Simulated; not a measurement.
# BiPt$_{2}$Pb: single-point calculation

The run: single-point calculation of BiPt$_{2}$Pb (P-6m2, 4 atoms in the cell). Method and program: DFT, r2SCAN, dispersion d3bjatm, plane waves, PAW, Ueff = 8 eV on Pt d, no spin polarisation.

The structure derives from a Materials Project entry. Figures and captions count atoms from 1; the log counts them from 0 in places.

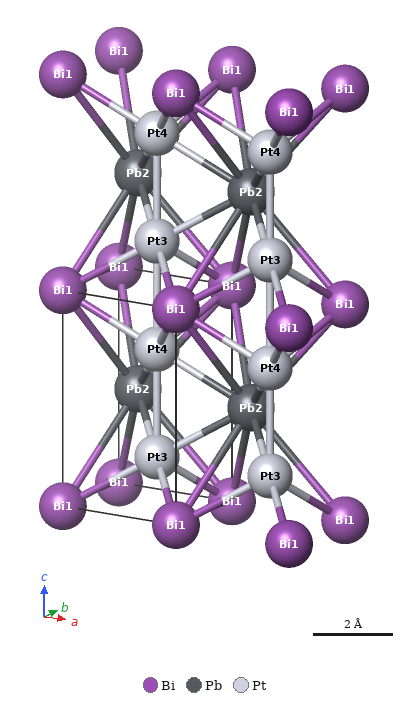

Fig. 1: The input geometry (ball-and-stick view of the cell of the calculation, repeated 2 × 1 × 2, seen slightly off an axis; atoms are numbered from 1 in the order of the input). An atom can appear more than once, as a periodic image. Near neighbours in the periodic cell (some may lie outside the picture): Bi has 6 Pb at 3.74 Å and 6 Pt at 2.87 Å; Pb has 6 Bi at 3.74 Å and 6 Pt at 2.87 Å; Pt has 3 Bi at 2.87 Å, 3 Pb at 2.87 Å and 2 Pt at 2.76 Å.

### The input
```yaml
crystal:
  lattice:
    - [4.36261242657, -1.077349667374e-10, 0.0]
    - [-2.181306213192, 3.77813318833, 0.0]
    - [0.0, 0.0, 5.5242244728]
  atoms:
    - { symbol: Bi, position: [1.734723475815e-17, -9.251858538489e-17, 0.0] }
    - { symbol: Pb, position: [0.3333333333333, 0.6666666666667, 0.5] }
    - { symbol: Pt, position: [0.6666666666667, 0.3333333333333, 0.25018812] }
    - { symbol: Pt, position: [0.6666666666667, 0.3333333333333, 0.74981188] }
basis:
  ecutwfc: 500
  ecutrho_ratio: 4
kpoints:
  mp_grid: { grid: [10, 10, 6] }
hamiltonian:
  xc: r2scan
  hubbard: { sites: [{ species: Pt, l: d, u_eff: 8.0 }], double_counting: fll }
  dispersion: d3bjatm
scf:
  occupations: { method: gaussian, width: 0.05 }
output:
  forces: true
  stress: true
  write_density: true
  write_potential: true
  elf: true
  volumetric_format: npy
```

Launch command:
```bash
dft run input.yaml --threads 4 --pin off --max-ram 9216MiB --backend cpu --events-out ev --progress --plain --runs-dir out
```

### The program's output
```
Bi: projections on atomic orbitals take those of the free atom [Xe 4f14] 5d10 6s2 6p3, of charge +0.00 (hamiltonian.pseudopotentials.projection_atoms); the dataset's partial waves leave at most 4.7e-5 of an orbital's norm unspanned inside its sphere
Pb: projections on atomic orbitals take those of the free atom [Xe 4f14] 5d10 6s2 6p2, of charge +0.00 (hamiltonian.pseudopotentials.projection_atoms); the dataset's partial waves leave at most 2.1e-5 of an orbital's norm unspanned inside its sphere
Pt: projections on atomic orbitals take those of the free atom [Kr 4d10 4f14] 5s2 5p6 5d9 6s1, of charge +0.00 (hamiltonian.pseudopotentials.projection_atoms); the dataset's partial waves leave at most 9.1e-5 of an orbital's norm unspanned inside its sphere
Engine: dft, aarch64-unknown-linux-gnu
Pseudopotentials: kind: paw
Pseudopotential: Bi, paw, valence charge 15, recommended cutoff 500 eV (meta_gga), Bi.paw
Pseudopotential: Pb, paw, valence charge 14, recommended cutoff 500 eV (meta_gga), Pb.paw
Pseudopotential: Pt, paw, valence charge 18, recommended cutoff 500 eV (meta_gga), Pt.paw
Functional definition: r2SCAN
  parameter k0 = 0.174
  parameter k1 = 0.065
  parameter a1 = 4.9479
  exchange = r2scan_x(k0 = k0, k1 = k1, a1 = a1)
  correlation = r2scan_c
Crystal: 4 atoms, lattice volume = 91.053 Å³
Basis set: ecut = 500 eV, 2271 PW (Γ), exchange–correlation on 128×128×180 points (64 copies of the dense FFT grid, shifted against one another)
Bands: 39, of which v1, the nominal top of the filled ones, is band 33 counted from 1 (32 counted from 0)
Symmetry: 12 space group operations
Space group: P-6m2 (ITA 187), of the structure as read, at distance tolerance 4.5e-5 Å
k-points: 56 of 600 (time reversal used)
Non-local potential: Bi, projectors of the file, l = 0: 2, l = 1: 2, l = 2: 2, l = 3: 2
Non-local potential: Pb, projectors of the file, l = 0: 2, l = 1: 2, l = 2: 2, l = 3: 2
Non-local potential: Pt, projectors of the file, l = 0: 3, l = 1: 2, l = 2: 2, l = 3: 1
PAW form: soft (Blöchl's): semilocal exchange-correlation on the pseudo side does not see the compensation charge
PAW frozen core: Bi, regenerated for the run's functional (the file was generated under x = pbe(κ = 0.804, μ = 0.2195149727645171), c = pbe(β = 0.06672455060314922))
PAW frozen core: Pb, regenerated for the run's functional (the file was generated under x = pbe(κ = 0.804, μ = 0.2195149727645171), c = pbe(β = 0.06672455060314922))
PAW frozen core: Pt, regenerated for the run's functional (the file was generated under x = pbe(κ = 0.804, μ = 0.2195149727645171), c = pbe(β = 0.06672455060314922))
PAW one-centre angular grid: Bi, 590 points (default); XC on 160 Gauss nodes
PAW one-centre angular grid: Pb, 590 points (default); XC on 160 Gauss nodes
PAW one-centre angular grid: Pt, 590 points (default); XC on 160 Gauss nodes
Initial density: superposition of atomic densities (chi_scale 0.1, normalization cell, long waves of neutral atoms under a Hubbard term (reshape's long-wave potential 0.01 eV rms, cloud 2.94 Å wide))
Initial wavefunctions: pseudopotential atomic-orbital guess
Functional: x = r2scan, c = r2scan; τ floored in thin density (d = 2e-4 eV/Å³)
iter 1 solved again at ethr=2.75e-3 eV; its pass at ethr=3.10e-3 eV (dr2=1.79e0 eV) is discarded
SCF iter   1: F=—  HF=-49402.373823 eV  |F-HF|=—  |Δ(HF+E_count)|=         —  Δρ=2.74e-2  dr2=1.79e0  dr2_τ=7.91e-2  ethr=2.75e-3  ⟨swp⟩=1.1  Hψ=11290  notcnv=0
preconditioner: auto → Kerker (q_TF=auto, 2.579 Å⁻¹)  [metal: Δε(μ)=0.015 eV  Ē_g=15.735 eV  σ=0.050 eV  W_gap=0.17  n_scr=22 (ndim 8)  ℏωp=27.2 eV  f_vac=0.000  D(μ)=2.69/eV (n_scr^D=22)]
SCF iter   2: F=—  HF=-49402.258961 eV  |F-HF|=—  |Δ(HF+E_count)|=   1.15e-1  Δρ=1.87e-2  dr2=7.97e-1  dr2_τ=8.45e-3  ethr=2.75e-3  ⟨swp⟩=2.1  Hψ=2550  notcnv=0
SCF iter   3: F=—  HF=-49402.185442 eV  |F-HF|=—  |Δ(HF+E_count)|=   7.35e-2  Δρ=6.78e-3  dr2=5.97e-2  dr2_τ=1.80e-3  ethr=1.23e-3  ⟨swp⟩=3.2  Hψ=3482  notcnv=0  defer=28
SCF iter   4: F=—  HF=-49402.194394 eV  |F-HF|=—  |Δ(HF+E_count)|=   8.95e-3  Δρ=1.92e-3  dr2=3.42e-3  dr2_τ=7.38e-4  ethr=9.19e-5  ⟨swp⟩=2.1  Hψ=4397  notcnv=0  defer=84
SCF iter   5: F=—  HF=-49402.195294 eV  |F-HF|=—  |Δ(HF+E_count)|=   9.00e-4  Δρ=8.44e-4  dr2=8.64e-4  dr2_τ=6.66e-5  ethr=5.26e-6  ⟨swp⟩=2.0  Hψ=3606  notcnv=0  defer=84
SCF iter   6: F=—  HF=-49402.195466 eV  |F-HF|=—  |Δ(HF+E_count)|=   1.72e-4  Δρ=2.53e-4  dr2=1.03e-4  dr2_τ=7.09e-7  ethr=1.33e-6  ⟨swp⟩=2.0  Hψ=2904  notcnv=0  defer=84
SCF iter   7: F=—  HF=-49402.195468 eV  |F-HF|=—  |Δ(HF+E_count)|=   1.87e-6  Δρ=6.96e-5  dr2=6.31e-6  dr2_τ=2.75e-7  ethr=1.59e-7  ⟨swp⟩=2.0  Hψ=2907  notcnv=0  defer=84
SCF iter   8: F=—  HF=-49402.195487 eV  |F-HF|=—  |Δ(HF+E_count)|=   1.90e-5  Δρ=1.84e-5  dr2=4.45e-7  dr2_τ=4.16e-8  ethr=9.70e-9  ⟨swp⟩=2.1  Hψ=3363  notcnv=0  defer=84
SCF iter   9: F=-49402.195487 eV  HF=-49402.195487 eV  |F-HF|=1.28e-8  |Δ(HF+E_count)|=   8.22e-8  Δρ=5.76e-6  dr2=7.14e-8  dr2_τ=8.98e-10  ethr=1.54e-10  ⟨swp⟩=15.6  Hψ=17342  notcnv=0
SCF 1 converged in 9 iterations: F = -49402.195487 eV  dr2 = 7.14e-8
  greatest PAW one-centre occupation: 1.000 electrons in one spin orbital (limit 2), on the Pt atom at site 2 (counted from 0), in its partial waves of l = 0
SCF converged after 9 iterations
Free energy (F): -49402.195487 eV
Harris-Foulkes:  -49402.195487 eV  (|F-HF|=1.28e-8)
Internal energy: -49402.191657 eV  (E = F + TS)
E sigma→0 (E₀):  -49402.193572 eV
Entropy (-TS):   -0.003830 eV (-0.957 meV/atom)
Fermi energy:    14.440640 eV
--- Per-component energies (eV) ---
  E_band       = -634.517478
  E_kinetic    = 1883.330720
  E_local      = -6661.010428  (includes V_loc(G=0)·N_el)
  E_nonlocal   = 1325.137031
  E_hartree    = 2523.665182
  E_xc         = -850.267343
  E_vxc        = -979.047604  (∫ρ·V_xc dr)
  E_hubbard    = 4.264053  (on-site DFT+U / exact-exchange correction)
  E_vhub       = -66.869145  (the Hubbard potential's part of the band-sum identity)
  E_paw        = -40091.693103  (= ΣΔE_a)
  E_vpaw       = -1248.610457  (= ΣTr[D̂ρ^β])
  E_aug_tail   = 0.000059  (compensation charges beyond the density's cutoff)
  E_vtau       = 65.222294  (kinetic-family band-sum trace: ∫τ·v_τ [+ j·A + Jᵃ·Aᵃ] dr)
  E_ewald      = -7536.114733
  E_disp       = -0.881156  (pairwise vdW)
  E_core_change = 1.378061  (= ΣΔE_core)
  E_smearing   = -0.003830  (= −TS)
  E_closure    = -0.000000  (closes the sum)
  Σ components = -49402.195487   (vs F -49402.195487, Δ=0.00e0)
--- Forces (eV/Å), atoms counted from 1 ---
  atom   1  Bi    -0.00000000     0.00000000     0.00000000
  atom   2  Pb     0.00000000    -0.00000000     0.00000000
  atom   3  Pt     0.00000000    -0.00000000     0.01641222
  atom   4  Pt     0.00000000    -0.00000000    -0.01641222
  max |Σ_I F_I| component: 1.53e-16 eV/Å
--- Stress (GPa, compression-positive) ---
       -0.578499      -0.000000       0.000000
       -0.000000      -0.578499       0.000000
        0.000000       0.000000       3.129760
  P = ⅓ Tr σ = 0.6576 GPa (6.576 kbar)
--- Band table (eV; the first three rows and the last of 56) ---
  k-point 0: bands = ["-83.4822", "-83.4689", "-37.3990", "-37.2680", "-37.2680", "-37.2389", "-37.2389", "-37.1028", "-9.1564", "-9.1564", "-9.1533", "-9.1533", "-9.1343", "-2.8614", "-2.8614", "-2.8403", "-2.8323", "-2.8323", "1.9736", "6.1097", "7.6391", "8.0373", "8.0373", "8.4195", "8.4697", "8.4697", "9.6847", "9.6847", "11.0930", "11.0930", "15.0674", "16.0820", "16.0820", "17.6959", "18.6159", "18.9137", "19.0140", "19.0140", "21.8319"]
  k-point 1: bands = ["-83.4805", "-83.4685", "-37.3815", "-37.2663", "-37.2663", "-37.2410", "-37.2410", "-37.1245", "-9.1565", "-9.1565", "-9.1533", "-9.1533", "-9.1342", "-2.8622", "-2.8622", "-2.8394", "-2.8323", "-2.8323", "2.0751", "5.6196", "7.8642", "8.1643", "8.1643", "8.5558", "8.5558", "8.9125", "9.5818", "9.5818", "10.7803", "10.7803", "14.4761", "16.3787", "16.3787", "16.8841", "18.9568", "18.9759", "18.9759", "19.6387", "21.8582"]
  k-point 2: bands = ["-83.4763", "-83.4689", "-37.3316", "-37.2613", "-37.2613", "-37.2467", "-37.2467", "-37.1826", "-9.1567", "-9.1567", "-9.1531", "-9.1531", "-9.1339", "-2.8637", "-2.8637", "-2.8376", "-2.8323", "-2.8323", "2.3253", "4.8515", "8.4820", "8.5092", "8.5092", "8.8222", "8.8222", "9.3111", "9.3111", "9.4948", "10.0834", "10.0834", "13.8050", "15.4621", "16.9780", "16.9780", "18.8559", "18.8559", "20.0762", "20.2981", "21.6931"]
  k-point 55: bands = ["-83.4717", "-83.4716", "-37.2597", "-37.2583", "-37.2556", "-37.2555", "-37.2546", "-37.2545", "-9.1511", "-9.1485", "-9.1472", "-9.1391", "-9.1258", "-2.8617", "-2.8505", "-2.8195", "-2.8107", "-2.7897", "2.9629", "5.2188", "8.2730", "8.5247", "9.2447", "9.2667", "9.2860", "9.3373", "9.4759", "9.5544", "10.3059", "10.8282", "11.3591", "11.8090", "12.9222", "12.9635", "20.1097", "20.3221", "21.0617", "22.0281", "22.3592"]
Occupation matrices written to [file]
```

### File rho_z.tsv
```
# z_ang	rho[e/angstrom^3]
# format = dft-planar-average/11
# lattice	4.362612427	-0.000000000	0.000000000
# lattice	-2.181306213	3.778133188	0.000000000
# lattice	0.000000000	0.000000000	5.524224473
# sites	4
# site	83	0.000000000	-0.000000000	0.000000000
# site	82	0.000000000	2.518755459	2.762112236
# site	78	2.181306213	1.259377729	1.382095335
# site	78	2.181306213	1.259377729	4.142129137
0.000000	7.679344e-1
0.122761	7.488213e-1
0.245521	6.969894e-1
0.368282	6.264136e-1
0.491042	5.575950e-1
0.613803	5.206522e-1
0.736563	5.440369e-1
0.859324	6.344998e-1
0.982084	7.658407e-1
1.104845	8.945159e-1
1.227605	9.884787e-1
1.350366	1.030650e0
1.473127	1.015300e0
1.595887	9.443037e-1
1.718648	8.284402e-1
1.841408	6.925162e-1
1.964169	5.724919e-1
2.086929	5.019181e-1
2.209690	4.957637e-1
2.332450	5.452055e-1
2.455211	6.236453e-1
2.577971	7.009195e-1
2.700732	7.490732e-1
2.823493	7.490732e-1
2.946253	7.009195e-1
3.069014	6.236453e-1
3.191774	5.452055e-1
3.314535	4.957637e-1
3.437295	5.019181e-1
3.560056	5.724919e-1
3.682816	6.925162e-1
3.805577	8.284402e-1
3.928337	9.443037e-1
4.051098	1.015300e0
4.173858	1.030650e0
4.296619	9.884787e-1
4.419380	8.945159e-1
4.542140	7.658407e-1
4.664901	6.344998e-1
4.787661	5.440369e-1
4.910422	5.206522e-1
5.033182	5.575950e-1
5.155943	6.264136e-1
5.278703	6.969894e-1
5.401464	7.488213e-1
```

### File v_z.tsv
```
# z_ang	v_es[eV]	v_tot[eV]
# format = dft-planar-average/11
# xc	r2scan
# density_cutoff_ev	2000
# datasets	Bi=:simpson_from_first_knot:soft:shift=0	Pb=:simpson_from_first_knot:soft:shift=0	Pt=:simpson_from_first_knot:soft:shift=0
# lattice	4.362612427	-0.000000000	0.000000000
# lattice	-2.181306213	3.778133188	0.000000000
# lattice	0.000000000	0.000000000	5.524224473
# sites	4
# site	83	0.000000000	-0.000000000	0.000000000
# site	82	0.000000000	2.518755459	2.762112236
# site	78	2.181306213	1.259377729	1.382095335
# site	78	2.181306213	1.259377729	4.142129137
0.000000	3.737662e0	-7.716869e0
0.122761	3.974723e0	-7.418376e0
0.245521	4.670273e0	-6.805451e0
0.368282	5.733766e0	-5.811398e0
0.491042	6.876043e0	-4.782578e0
0.613803	7.728733e0	-4.118421e0
0.736563	8.070371e0	-3.918259e0
0.859324	7.891452e0	-4.344355e0
0.982084	7.387145e0	-5.043749e0
1.104845	6.817726e0	-5.776557e0
1.227605	6.368505e0	-6.274510e0
1.350366	6.168759e0	-6.481300e0
1.473127	6.278438e0	-6.317497e0
1.595887	6.705297e0	-5.797917e0
1.718648	7.281001e0	-5.074390e0
1.841408	7.717944e0	-4.434597e0
1.964169	7.954983e0	-3.971191e0
2.086929	8.120925e0	-3.610903e0
2.209690	8.277956e0	-3.384276e0
2.332450	8.366962e0	-3.309212e0
2.455211	8.375621e0	-3.429517e0
2.577971	8.385229e0	-3.422094e0
2.700732	8.406068e0	-3.460239e0
2.823493	8.406068e0	-3.460239e0
2.946253	8.385229e0	-3.422094e0
3.069014	8.375621e0	-3.429517e0
3.191774	8.366962e0	-3.309212e0
3.314535	8.277956e0	-3.384276e0
3.437295	8.120925e0	-3.610903e0
3.560056	7.954983e0	-3.971191e0
3.682816	7.717944e0	-4.434597e0
3.805577	7.281001e0	-5.074390e0
3.928337	6.705297e0	-5.797917e0
4.051098	6.278438e0	-6.317497e0
4.173858	6.168759e0	-6.481300e0
4.296619	6.368505e0	-6.274510e0
4.419380	6.817726e0	-5.776557e0
4.542140	7.387145e0	-5.043749e0
4.664901	7.891452e0	-4.344355e0
4.787661	8.070371e0	-3.918259e0
4.910422	7.728733e0	-4.118421e0
5.033182	6.876043e0	-4.782578e0
5.155943	5.733766e0	-5.811398e0
5.278703	4.670273e0	-6.805451e0
5.401464	3.974723e0	-7.418376e0
```

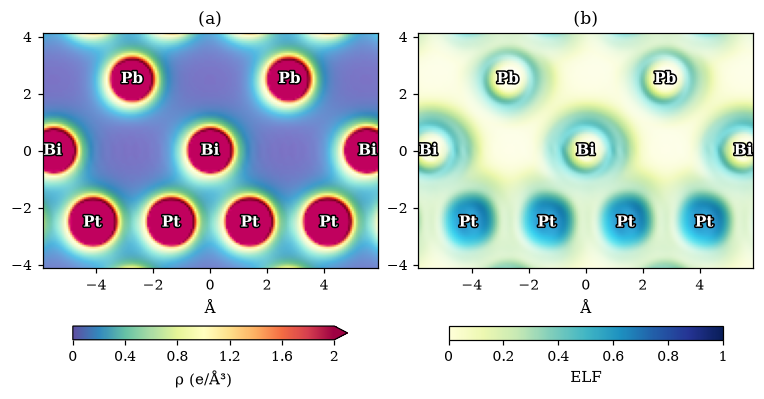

Fig. 2: (a) valence electron density; (b) electron localisation function on the (110) plane of the conventional cell. Atoms in the plane: Bi, Pb and Pt. Pt–Pt (2.76 Å): ρ at the midpoint is about 0.38 e/Å³; the ELF is about 0.25 at the midpoint (no shared electron pair). Bi–Pt (2.87 Å): ρ at the midpoint is about 0.32 e/Å³; the ELF is about 0.30 at the midpoint (no shared electron pair). Away from the nuclei the density in this plane falls to 0.02 e/Å³ at its lowest. The strong features right at Pt lie inside the PAW spheres (semicore, d or f shells) and say nothing about bonding. In a PAW calculation such maps are meaningful between the atoms, not at the nuclei.

### Summary

- outcome: converged
- space group (tolerance 0.01 Å): P-6m2 (187)
- electrons treated: 65
- free energy: −49402.1955 eV
- Fermi energy: 14.441 eV
- pressure: 0.66 GPa
- largest force (length of the vector): 0.016 eV/Å
- hardware: 4 threads of Arm Neoverse V1, 24 GiB of memory available, shared host
- wall time: 18 s (CPU time 71 s)
- peak memory: 0.79 GiB

### Remarks

Settings chosen away from the usual ones: hamiltonian.hubbard = {"sites": [{"species": "Pt", "l": "d", "u_eff": 8.0}], "double_counting": "fll"}, hamiltonian.dispersion = "d3bjatm". Spin–orbit coupling is left out, which matters for Bi, Pb and Pt.
